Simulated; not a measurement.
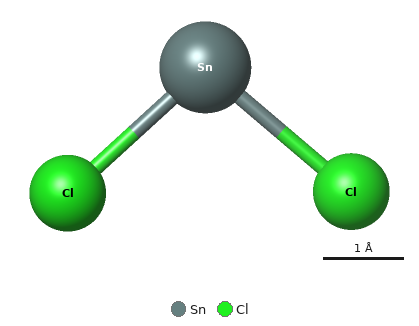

*The structure as given in the input (ball-and-stick view, seen on its broad side). Sticks mark near contacts.*

Bond lengths as drawn: Cl–Sn 2.37 to 2.43 Å.

SnCl2: geometry relaxation

System: SnCl2.
Method: RKS PBE0-D4/def2-TZVP.

Figures and captions count atoms from 1; the log counts them from 0 in places.

Input file
```yaml
crystal:
  periodic: [false, false, false]
  atoms:
    - {symbol: Sn, position_ang: [0.659317, 1.290758, 0.257809]}
    - {symbol: Cl, position_ang: [1.471281, -0.619606, -0.996089]}
    - {symbol: Cl, position_ang: [0.585612, 0.243590, 2.378386]}
basis:
  gaussian: {orbitals: def2-TZVP}
hamiltonian: {xc: pbe0, dispersion: d4}
relax: {f_tol: 0.005, max_steps: 200}
```

Run on 4 threads of Arm Neoverse V1, 23 GiB of memory available, shared host.

Launch command:
```bash
dft run in.yaml --threads 4 --pin off --events-out ev --progress --plain --max-ram 9574MiB
```

Log
```
Functional definition: PBE0
  name "PBE0"
  cite "Adamo & Barone, J. Chem. Phys. 110, 6158 (1999) doi:10.1063/1.478522"
  cite "Perdew, Burke & Ernzerhof, Phys. Rev. Lett. 77, 3865 (1996) doi:10.1103/PhysRevLett.77.3865"
  parent pbe
  parameter a = 0.25
  parameter kappa = 0.804
  parameter beta = 0.06672455060314922
  exchange = (1 - a)*pbe_x(kappa = kappa, mu = beta*pi^2/3) + a*exact_x
  correlation = pbe_c(beta = beta)
997 factors; their error is unknown
mean field evaluation 1: about -30870.8855 eV, gradient 2.3e1 eV
mean field evaluation 2: about -30868.3655 eV, gradient 4.0e1 eV
mean field evaluation 4: about -30872.4719 eV, gradient 1.3e0 eV
mean field evaluation 8: about -30872.6357 eV, gradient 4.4e-2 eV
mean field evaluation 16: about -30872.6357 eV, gradient 5.9e-5 eV
mean field -30872.63566428 eV, -1134.5484344382 hartree, gradient 5.9e-5 eV, S^2 0.000000; 0 other end points of the search recorded, 0 dependent functions left out
the calculation of the forces begins
reference -30872.63569189 eV, -1134.5484354529 hartree; 28, 28 occupied and 96, 96 virtual orbitals, 997 factors
relax step   1: F+E_penalty+E_count = -30872.72423583 eV  Δ(F+E_penalty+E_count) = +0.000e0 eV  max|allowed force component| = 6.263e-1 eV/Å  Δτ_max = 0.0000 Å  (27 SCF iters, accepted)
these checks for a lower state are left out or cut short: starts, cluster_reference, orbital_swaps, neighbouring_geometries, increment
997 factors; their error is unknown
mean field -30872.65543348 eV, -1134.5491609430 hartree, gradient 1.5e-5 eV, S^2 0.000000; 0 other end points of the search recorded, 0 dependent functions left out
the calculation of the forces begins
reference -30872.65546092 eV, -1134.5491619514 hartree; 28, 28 occupied and 96, 96 virtual orbitals, 997 factors
relax step   2: F+E_penalty+E_count = -30872.74430149 eV  Δ(F+E_penalty+E_count) = -2.007e-2 eV  max|allowed force component| = 2.655e-1 eV/Å  Δτ_max = 0.0469 Å  (30 SCF iters, accepted)
these checks for a lower state are left out or cut short: starts, cluster_reference, orbital_swaps, neighbouring_geometries, increment
997 factors; their error is unknown
mean field evaluation 32: about -30872.6583 eV, gradient 1.8e-5 eV
mean field -30872.65833684 eV, -1134.5492676396 hartree, gradient 1.8e-5 eV, S^2 0.000000; 0 other end points of the search recorded, 0 dependent functions left out
the calculation of the forces begins
reference -30872.65836432 eV, -1134.5492686495 hartree; 28, 28 occupied and 96, 96 virtual orbitals, 997 factors
relax step   3: F+E_penalty+E_count = -30872.74719565 eV  Δ(F+E_penalty+E_count) = -2.894e-3 eV  max|allowed force component| = 4.691e-3 eV/Å  Δτ_max = 0.0138 Å  (30 SCF iters, accepted)
```

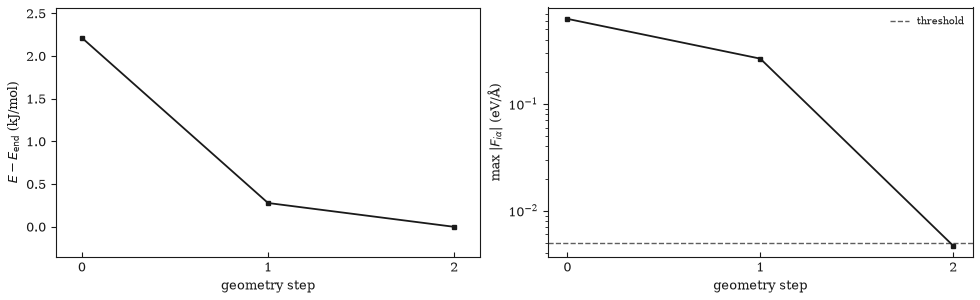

*Progress of the relaxation, step by step (the first geometry is step 0 here and step 1 in the log).*

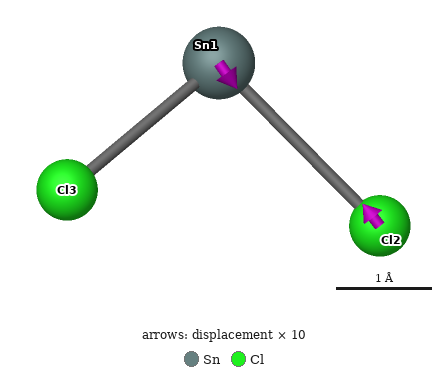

*The starting structure with the displacements as pink arrows, magnified 10 times (ball-and-stick view, seen at a tilt). The two geometries are laid on each other by the best rigid fit.*

The atom that moves furthest after the best rigid fit is Sn1 (0.034 Å). By element the largest moves are Sn 0.034 Å, Cl 0.030 Å. Among the contacts that change: Sn1–Cl2 2.425 → 2.363 Å. The energy falls by 2.22 kJ/mol in 2 geometry steps. Largest force component: 0.63 eV/Å at the start, 0.0047 eV/Å at the end. (Atoms are counted from 1 in the order of the input.)

```
997 factors; their error is unknown
mean field -30872.65833684 eV, -1134.5492676396 hartree, gradient 1.8e-5 eV, S^2 0.000000; 1 other end points of the search recorded, 0 dependent functions left out
the calculation of the forces begins
reference -30872.65836432 eV, -1134.5492686495 hartree; 28, 28 occupied and 96, 96 virtual orbitals, 997 factors
Total energy: -30872.74722313 eV, -1134.5525341504 hartree
Atom 0 at     0.670461     1.261265     0.245983 Å, force    -0.001285     0.004691    -0.000757 eV/Å
Atom 1 at     1.461365    -0.594169    -0.984242 Å, force     0.001408    -0.003297    -0.002199 eV/Å
Atom 2 at     0.584384     0.247646     2.378365 Å, force    -0.000123    -0.001394     0.002956 eV/Å
Dipole moment:    -0.154262     0.627975    -0.197516 e Å
```

Trajectory as extended XYZ (Å, eV, eV/Å), 3 frames, from step=1 to step=3
```
3
Properties=species:S:1:pos:R:3:forces:R:3 step=1 energy=-30872.72424
Sn    0.6593    1.2908    0.2578    0.2352  -0.6263  -0.2434
Cl    1.4713   -0.6196   -0.9961   -0.2260   0.5505   0.3181
Cl    0.5856    0.2436    2.3784   -0.0092   0.0758  -0.0747
3
Properties=species:S:1:pos:R:3:forces:R:3 step=2 energy=-30872.74430
Sn    0.6745    1.2480    0.2459   -0.0857   0.2655   0.0275
Cl    1.4592   -0.5861   -0.9857    0.0814  -0.2031  -0.1067
Cl    0.5825    0.2528    2.3799    0.0043  -0.0624   0.0792
3
Properties=species:S:1:pos:R:3:forces:R:3 step=3 energy=-30872.74720
Sn    0.6705    1.2613    0.2460   -0.0013   0.0047  -0.0008
Cl    1.4614   -0.5942   -0.9842    0.0014  -0.0033  -0.0022
Cl    0.5844    0.2476    2.3784   -0.0001  -0.0014   0.0030
```

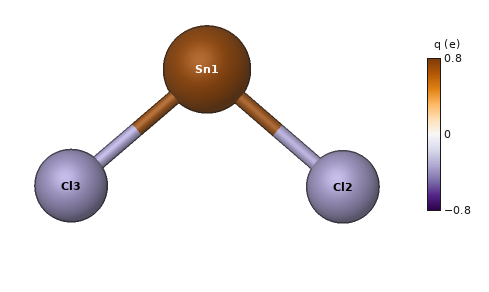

*Mulliken charges, as the colour of each atom (ball-and-stick view, seen on its broad side; atoms are numbered from 1 in the order of the input).*

By element: Sn +0.76 and Cl −0.38 e.

Results in brief

```csv
quantity,value
outcome,converged
total energy,−30872.7472 eV
mean-field energy,−30872.6584 eV
dispersion energy,−0.0889 eV
SCF solution under orbital rotations,stable
largest force (length of the vector) at the end,0.005 eV/Å
dipole moment,3.25 D
wall time,5.5 s (CPU time 20 s)
peak memory,0.42 GiB
```
